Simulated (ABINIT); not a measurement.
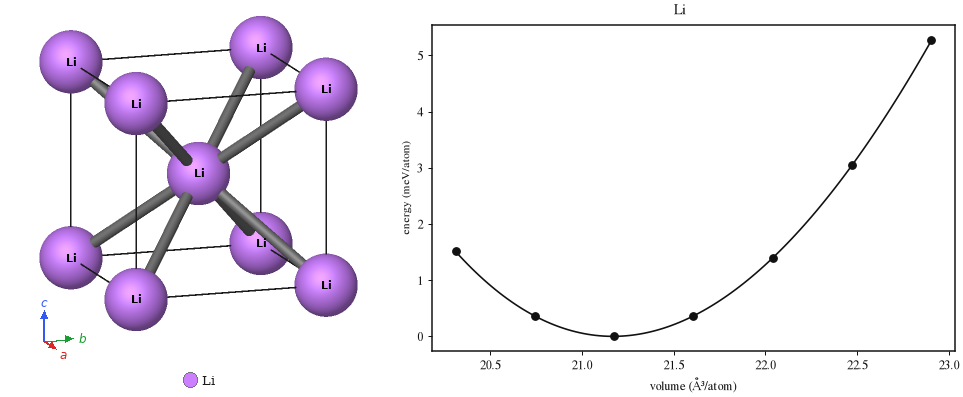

The figure shows the energy against volume for Li, space group Im-3m (No. 229). The conventional cell is drawn beside the plot.

The given structure:
```cif
data_structure
_symmetry_space_group_name_H-M 'P 1'
_symmetry_Int_Tables_number 1
_cell_length_a 3.0391
_cell_length_b 3.0391
_cell_length_c 3.0391
_cell_angle_alpha 109.471
_cell_angle_beta 109.471
_cell_angle_gamma 109.471
_cell_volume 21.61
loop_
_atom_site_label
_atom_site_type_symbol
_atom_site_fract_x
_atom_site_fract_y
_atom_site_fract_z
_atom_site_occupancy
Li1 Li 0.00000 0.00000 0.00000 1
```

Calculation (ABINIT 10.8.3): plane-wave DFT, no spin polarisation; energies at scaled volumes of the given cell, shape and fractions fixed, counted from the fit's minimum, third-order Birch-Murnaghan fit. Level: revPBE.

k mesh 11×11×11; occupations Fermi–Dirac; smearing width 0.05 eV; potentials JTH PAW PBE v2.0; wave cutoff 408.2 eV; program settings ecut fine grid 816.342 eV.

From this curve and the settings, what does the calculation give for the pressure at the same points?

The pressure falls from 0.55 GPa at volume 20.31 Å³/atom to −0.94 GPa at 22.91 Å³/atom, and changes sign near 21.13 Å³/atom.

```tsv
volume (Å³/atom)	pressure (GPa)
20.31	0.55
20.74	0.25
21.18	-0.03
21.61	-0.29
22.04	-0.52
22.47	-0.74
22.91	-0.94
```

Note: pressures at fixed basis lie under the slope of the energies.

Timing: the revPBE equation of state behind this needed 22 s on one thread of Arm Neoverse V1. Command: `abinit run.abi > log 2>&1`. The host was shared with other jobs.
